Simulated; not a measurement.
**Run report: Co$_{3}$Sn$_{2}$S$_{2}$, field-gradient calculation**

System: Co$_{3}$Sn$_{2}$S$_{2}$ (7 atoms in the cell).
Method: DFT PBE, scalar-relativistic, plane waves, PAW, spin-polarised.

The structure derives from an entry of the Crystallography Open Database. Figures and captions count atoms from 1; the log counts them from 0 in places.

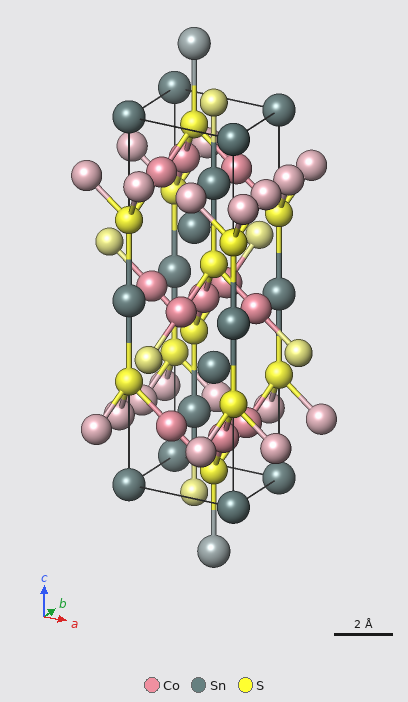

*The structure as given in the input (ball-and-stick view of the cell 3 times as large as that of the calculation, set on its symmetry axes, seen slightly off an axis; neighbours outside the cell are drawn fainter).*

**Summary**

| quantity | value |
| --- | --- |
| outcome | converged |
| space group (tolerance 0.01 Å) | R-3m (166) |
| electrons treated | 91 |
| free energy | −29233.4042 eV |
| Fermi energy | 13.822 eV |
| gap on the k-point mesh | none (metallic) |
| net moment of the cell | 1.00 μB |
| integrated absolute moment | 1.29 μB |
| pressure | 0.00 GPa |
| field gradient V_zz (10²¹ V/m²) | Co 2.53, Co 2.53, Co 2.53, Sn 35.45, Sn −28.44, S −3.24, S −3.24 |
| largest force (length of the vector) | under 0.001 eV/Å |
| hardware | 4 threads of Arm Neoverse V1, 24 GiB of memory available, shared host |
| wall time | 15 s (CPU time 58 s) |
| peak memory | 0.93 GiB |

The program warns: the field gradients leave out spin–orbit coupling; the state was not tested for a lower one.

**Input**
```yaml
crystal:
  lattice:
    - [2.6956319097, 1.5563238087, 4.388292159]
    - [-2.6956319097, 1.5563238087, 4.388292159]
    - [0.0, -3.1126476174, 4.388292159]
  atoms:
    - { symbol: Co, position: [0.0, 0.0, 0.5], spin: 0.39 }
    - { symbol: Co, position: [0.5, 0.0, 0.0], spin: 0.39 }
    - { symbol: Co, position: [0.0, 0.5, 0.0], spin: 0.39 }
    - { symbol: Sn, position: [0.5, 0.5, 0.5] }
    - { symbol: Sn, position: [0.0, 0.0, 0.0] }
    - { symbol: S, position: [0.2803836252, 0.2803836252, 0.2803836252] }
    - { symbol: S, position: [0.7196163748, 0.7196163748, 0.7196163748] }
basis:
  ecutwfc: 420
  ecutrho_ratio: 4
kpoints:
  mp_grid: { grid: [8, 8, 8] }
hamiltonian:
  xc: pbe
scf:
  occupations: { method: gaussian, width: 0.05 }
  lower_state_search: "off"
output:
  forces: true
  stress: true
  eigenvalues: true
  populations: true
  efg:
    contact_densities: true
    quadrupole_moments_barn: { Sn: -0.132, Co: 0.42, S: -0.0694 }
magnetization:
  spin_polarized: true
checkpoint:
  read: start.run
  write: ck
  compress: false
  write_wavefunctions: false
  write_every: 100000
```

Command:
```bash
dft run input.yaml --threads 4 --pin off --max-ram 10240MiB --backend cpu --events-out ev --progress --plain --runs-dir out
```

**Log**
```
Sn: output.efg is read without spin–orbit coupling, which moves field gradients at and beside such atoms by some per cent and up to a factor of two; PAW files take it under magnetization.noncollinear and magnetization.spin_orbit
Engine: dft, aarch64-unknown-linux-gnu
Pseudopotentials: kind: paw
Pseudopotential: Co, paw, valence charge 17, recommended cutoff 420 eV (normal), Co.paw
Pseudopotential: Sn, paw, valence charge 14, recommended cutoff 420 eV (normal), Sn.paw
Pseudopotential: S, paw, valence charge 6, recommended cutoff 420 eV (normal), S.paw
Functional definition: PBE
  parameter kappa = 0.804
  parameter beta = 0.06672455060314922
  exchange = pbe_x(kappa = kappa, mu = beta*pi^2/3)
  correlation = pbe_c(beta = beta)
Crystal: 7 atoms, lattice volume = 110.461 Å³
Basis set: ecut = 420 eV, 2109 PW (Γ), exchange–correlation on 72×72×72 points (8 copies of the dense FFT grid, shifted against one another)
Bands: 56, of which v1, the nominal top of the filled ones, is band 46 counted from 1 (45 counted from 0)
Symmetry: 12 space group operations
Space group: R-3m (ITA 166), of the structure as read, at distance tolerance 4.8e-5 Å
Magnetic group: BNS 166.97 (UNI 1327), of the structure as read, at distance tolerance 4.8e-5 Å
k-points: 65 of 512
Non-local potential: Co, projectors of the file, l = 0: 3, l = 1: 2, l = 2: 3, l = 3: 1
Non-local potential: Sn, projectors of the file, l = 0: 2, l = 1: 2, l = 2: 2, l = 3: 2
Non-local potential: S, projectors of the file, l = 0: 2, l = 1: 2, l = 2: 2
PAW form: soft (Blöchl's): semilocal exchange-correlation on the pseudo side does not see the compensation charge
PAW one-centre angular grid: Co, 590 points (default); XC on 64 Gauss nodes
PAW one-centre angular grid: Sn, 590 points (default); XC on 64 Gauss nodes
PAW one-centre angular grid: S, 110 points (default); XC on 64 Gauss nodes
Initial density: read from a saved state, or passed on in memory by an earlier SCF of this step, an earlier step, the calling program or the single point that the run made first
Starting moments: Σ|m| = 1.17 μB on 3 of 7 sites; this step starts from the density that it was given
Initial wavefunctions: pseudopotential atomic-orbital guess
Functional: x = pbe(κ = 0.804, μ = 0.2195149727645171), c = pbe(β = 0.06672455060314922)
iter 1 solved again at ethr=3.60e-7 eV; its pass at ethr=3.10e-3 eV (dr2=3.28e-4 eV) is discarded
SCF iter   1: F=—  HF=-29233.404164 eV  |F-HF|=—  |Δ(HF+E_count)|=         —  Δρ=3.20e-7 (↑3.20e-7 ↓3.14e-7)  dr2=3.02e-10  dr2_m=1.16e-12  M=1.000 μB ∫|m|=1.291 μB  β_m=0.30  ethr=3.60e-7  ⟨swp⟩=3.0  Hψ=46711  notcnv=0
eigensolver tolerance schedule: the retry pair's looser diagonalisation over-reported the residual by 1085048.47 of it (diagonalisation noise at an unbounded share of the residual, at the tolerance the schedule requests for it); recorded, not acted on — ethr = c·dr2/N_el stays at c = 1.0e-1
preconditioner: auto → Kerker (q_TF=auto, 2.642 Å⁻¹)  [metal: Δε(μ)=0.014 eV  Ē_g=12.588 eV  σ=0.050 eV  W_gap=0.16  n_scr=26 (ndim 8)  ℏωp=28.9 eV  f_vac=0.000  D(μ)=1.89/eV (n_scr^D=14)]
spin=Collinear: Kerker preconditioning applied to the charge; magnetization (m = ρ↑ − ρ↓) channel mixes plain (no charge-response kernel on spin).
SCF iter   2: F=—  HF=-29233.404165 eV  |F-HF|=—  |Δ(HF+E_count)|=   1.59e-6  Δρ=4.16e-7 (↑4.16e-7 ↓4.09e-7)  dr2=4.06e-10  dr2_m=8.82e-14  M=1.000 μB ∫|m|=1.291 μB  β_m=0.30  ethr=1.00e-12  ⟨swp⟩=7.4  Hψ=30946  notcnv=0
SCF iter   3: F=-29233.404165 eV  HF=-29233.404165 eV  |F-HF|=4.73e-11  |Δ(HF+E_count)|=  3.64e-11  Δρ=1.65e-7 (↑1.65e-7 ↓1.62e-7)  dr2=5.09e-11  dr2_m=5.31e-14  M=1.000 μB ∫|m|=1.291 μB  ethr=1.00e-12  ⟨swp⟩=1.0  Hψ=15108  notcnv=0
SCF 1 converged in 3 iterations: F = -29233.404165 eV  dr2 = 5.09e-11
  greatest PAW one-centre occupation: 1.001 electrons in one spin orbital (limit 2), on the Co atom at site 0 (counted from 0), in its partial waves of l = 1
SCF converged after 3 iterations
Magnetization: 1.0000 μB (46.0000 up, 45.0000 down)
Absolute magnetization: 1.2884 μB (∫|ρ↑−ρ↓|, with the PAW one-centre terms)
Spin contamination: 0.0300 ħ² per cell (⟨S²⟩ above its minimum at these occupations)
Per-site moments (μB) at R_I (Å): [(0.35830492642759476, 0.8907862307406521), (0.35830492642759487, 0.8907862307406519), (0.3583049264275943, 0.8907862307406519), (-0.004123544898606141, 1.1119481627507355), (-0.011948448306741171, 1.1096495975864744), (0.0050424505368109425, 0.8907862307406519), (0.005042450536811077, 0.8907862307406521)]
Free energy (F): -29233.404165 eV
Harris-Foulkes:  -29233.404165 eV  (|F-HF|=4.73e-11)
Internal energy: -29233.401801 eV  (E = F + TS)
E sigma→0 (E₀):  -29233.402983 eV
Entropy (-TS):   -0.002364 eV (-0.338 meV/atom)
Fermi energy:    13.822288 eV
--- Per-component energies (eV) ---
  E_band       = -987.865947
  E_kinetic    = 1958.173037
  E_local      = -13514.580199  (includes V_loc(G=0)·N_el)
  E_nonlocal   = 1367.875202
  E_hartree    = 6196.069816
  E_xc         = -1437.537687
  E_vxc        = -984.880902  (∫ρ·V_xc dr)
  E_paw        = -14030.659254  (= ΣΔE_a)
  E_vpaw       = -2206.593638  (= ΣTr[D̂ρ^β])
  E_aug_tail   = 0.000250  (compensation charges beyond the density's cutoff)
  E_ewald      = -9772.742968
  E_smearing   = -0.002364  (= −TS)
  E_closure    = -0.000000  (closes the sum)
  Σ components = -29233.404165   (vs F -29233.404165, Δ=0.00e0)
--- Forces (eV/Å), atoms counted from 1 ---
  atom   1  Co    -0.00000000    -0.00000000     0.00000000
  atom   2  Co     0.00000000     0.00000000     0.00000000
  atom   3  Co     0.00000000    -0.00000000    -0.00000000
  atom   4  Sn    -0.00000000     0.00000000    -0.00000000
  atom   5  Sn     0.00000000     0.00000000     0.00000000
  atom   6  S      0.00000000     0.00000000     0.00024778
  atom   7  S      0.00000000    -0.00000000    -0.00024778
  max |Σ_I F_I| component: 4.63e-18 eV/Å
--- Stress (GPa, compression-positive) ---
        0.000221       0.000000      -0.000000
        0.000000       0.000221      -0.000000
       -0.000000      -0.000000       0.006541
  P = ⅓ Tr σ = 0.0023 GPa (0.023 kbar)
--- PAW observables at the nuclei: V_zz in 10²¹ V/m², potentials from the cell's mean, atoms counted from 1 ---
  atom   1  Co V_zz =    +2.526901   η = 0.2233   by run symmetry: allowed   C_q = +25.6621 MHz
            electrostatic potential = -3389.502046 V   contact ρ = 114684.181765 e/Å³   contact ρ_s (e/Å³): all electrons -0.491624, valence +0.452504
  atom   2  Co V_zz =    +2.526901   η = 0.2233   by run symmetry: allowed   C_q = +25.6621 MHz
            electrostatic potential = -3389.502046 V   contact ρ = 114684.181765 e/Å³   contact ρ_s (e/Å³): all electrons -0.491625, valence +0.452504
  atom   3  Co V_zz =    +2.526901   η = 0.2233   by run symmetry: allowed   C_q = +25.6621 MHz
            electrostatic potential = -3389.502046 V   contact ρ = 114684.181765 e/Å³   contact ρ_s (e/Å³): all electrons -0.491625, valence +0.452504
  atom   4  Sn V_zz =   +35.449532   η = 0.0000   by run symmetry: allowed   C_q = -113.1459 MHz
            electrostatic potential = -8176.433462 V   contact ρ = 1236376.673712 e/Å³   contact ρ_s (e/Å³): all electrons +4.595348, valence +4.565532
  atom   5  Sn V_zz =   -28.438433   η = 0.0000   by run symmetry: allowed   C_q = +90.7683 MHz
            electrostatic potential = -8176.332865 V   contact ρ = 1236375.542092 e/Å³   contact ρ_s (e/Å³): all electrons +2.019137, valence +2.009183
  atom   6  S  V_zz =    -3.237245   η = 0.0000   by run symmetry: allowed   C_q = +5.4324 MHz
            electrostatic potential = -1639.338614 V   contact ρ = 19768.699027 e/Å³   contact ρ_s (e/Å³): all electrons -0.089028, valence -0.085429
  atom   7  S  V_zz =    -3.237245   η = 0.0000   by run symmetry: allowed   C_q = +5.4324 MHz
            electrostatic potential = -1639.338614 V   contact ρ = 19768.699027 e/Å³   contact ρ_s (e/Å³): all electrons -0.089028, valence -0.085429
--- Band table (eV; the first three rows and the last of 130) ---
  k-point 0 ↑: bands = ["-81.2354", "-81.2253", "-81.2253", "-44.9356", "-44.8708", "-44.8708", "-44.4062", "-44.3870", "-44.3870", "-44.3538", "-44.3538", "-44.3377", "-7.8929", "-7.8929", "-7.8551", "-7.8193", "-7.8193", "-7.7678", "-7.7615", "-7.7615", "-7.6776", "-7.6776", "-1.3200", "0.4792", "5.3773", "7.1635", "7.6564", "7.7720", "7.7720", "9.0735", "9.8584", "9.8584", "11.0410", "11.0410", "11.0861", "11.2091", "11.2091", "11.5730", "11.9511", "11.9511", "12.3767", "12.3767", "12.8026", "12.8948", "12.8948", "13.4276", "13.8454", "13.8454", "13.9141", "14.4729", "17.1334", "17.1334", "17.6040", "17.6040", "17.8683", "22.2869"]
  k-point 1 ↑: bands = ["-81.2351", "-81.2257", "-81.2254", "-44.9333", "-44.8728", "-44.8707", "-44.4050", "-44.3868", "-44.3856", "-44.3555", "-44.3542", "-44.3389", "-7.8923", "-7.8920", "-7.8540", "-7.8175", "-7.8169", "-7.7677", "-7.7629", "-7.7628", "-7.6780", "-7.6772", "-1.2517", "0.4168", "5.3489", "6.9630", "7.6454", "7.7977", "7.8049", "9.0511", "9.6830", "9.9554", "10.8942", "10.9662", "11.0792", "11.1622", "11.2601", "11.7079", "11.9613", "12.0245", "12.4196", "12.4959", "12.7997", "12.9229", "12.9340", "13.4816", "13.8435", "13.9085", "14.2865", "14.5713", "16.8050", "16.9125", "17.5523", "18.0612", "18.2025", "21.9198"]
  k-point 2 ↑: bands = ["-81.2341", "-81.2267", "-81.2254", "-44.9270", "-44.8786", "-44.8705", "-44.4019", "-44.3859", "-44.3814", "-44.3604", "-44.3556", "-44.3419", "-7.8909", "-7.8899", "-7.8514", "-7.8126", "-7.8107", "-7.7678", "-7.7671", "-7.7662", "-7.6790", "-7.6761", "-1.0549", "0.2340", "5.2922", "6.4204", "7.6340", "7.8863", "8.1681", "8.9108", "9.2723", "10.0450", "10.7073", "10.8522", "10.9815", "11.1316", "11.3588", "11.8706", "12.0710", "12.1440", "12.5115", "12.6935", "12.7771", "12.9090", "13.0224", "13.6778", "13.7795", "14.1447", "14.6777", "15.3339", "16.4033", "16.6163", "17.4278", "18.9376", "19.0677", "21.1661"]
  k-point 64 ↓: bands = ["-80.7954", "-80.7851", "-80.7851", "-44.5019", "-44.4435", "-44.4435", "-44.0083", "-43.9676", "-43.9676", "-43.9125", "-43.9125", "-43.8832", "-7.8888", "-7.8888", "-7.8520", "-7.7996", "-7.7996", "-7.7735", "-7.7735", "-7.7680", "-7.6859", "-7.6859", "-0.4427", "-0.3030", "4.7231", "6.0825", "8.1157", "8.1157", "8.7044", "8.7044", "9.0668", "9.8371", "10.0386", "10.9933", "10.9933", "11.5883", "11.5883", "11.9692", "12.6556", "12.6556", "13.0083", "13.0927", "13.0927", "13.4264", "13.4264", "14.1233", "14.4918", "14.4918", "15.3358", "16.3313", "17.3589", "17.3589", "17.8515", "19.9360", "19.9761", "19.9761"]
--- Löwdin populations: 7 sites ---
  site symbol       q [e]    m [muB]
     0     Co     16.6000     0.3556
     1     Co     16.6000     0.3556
     2     Co     16.6000     0.3556
     3     Sn     14.0545    -0.0277
     4     Sn     14.0294    -0.0414
     5      S      6.1914     0.0205
     6      S      6.1914     0.0205
  spilling = 0.008057 (of n_electrons = 91.000000)
```

**File populations.tsv**
```
# site	symbol	l	j	q_up	q_dn
# orbitals = lowdin
# n_electrons = 91.000000
# spilling = 0.008057
0	Co	0_3S	-	0.990317	0.990401
0	Co	0_4S	-	0.274613	0.276810
0	Co	1_3P	-	2.998070	2.998163
0	Co	2_3D	-	4.214830	3.856819
1	Co	0_3S	-	0.990317	0.990401
1	Co	0_4S	-	0.274613	0.276810
1	Co	1_3P	-	2.998070	2.998163
1	Co	2_3D	-	4.214830	3.856819
2	Co	0_3S	-	0.990317	0.990401
2	Co	0_4S	-	0.274613	0.276810
2	Co	1_3P	-	2.998070	2.998163
2	Co	2_3D	-	4.214830	3.856819
3	Sn	0_5S	-	0.803498	0.781320
3	Sn	1_5P	-	1.212430	1.262329
3	Sn	2_4D	-	4.997445	4.997453
4	Sn	0_5S	-	0.792824	0.785594
4	Sn	1_5P	-	1.203690	1.252210
4	Sn	2_4D	-	4.997508	4.997582
5	S	0_3S	-	0.877440	0.878780
5	S	1_3P	-	2.228524	2.206701
6	S	0_3S	-	0.877440	0.878780
6	S	1_3P	-	2.228524	2.206701
```

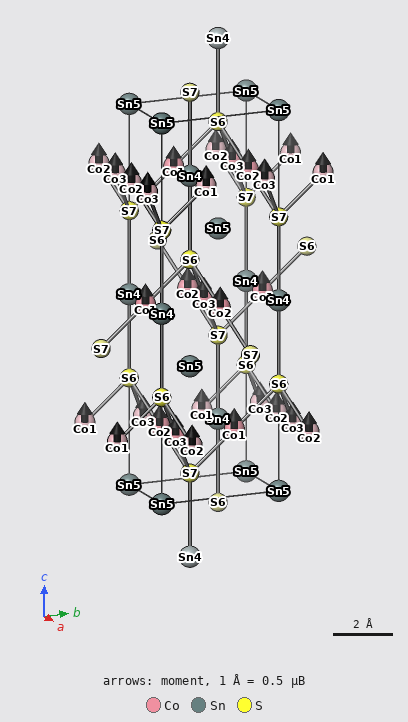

*Magnetic moments of the sites as black arrows (ball-and-stick view of the cell 3 times as large as that of the calculation, set on its symmetry axes, seen slightly off an axis; neighbours outside the cell are drawn fainter; atoms are numbered from 1 in the order of the input); small moments hardly show. The run is collinear, so the axis drawn is arbitrary.*

Site moments: all 3 Co atoms (0.36 μB). They are counted near the atoms and needn't add up to the moment of the cell.
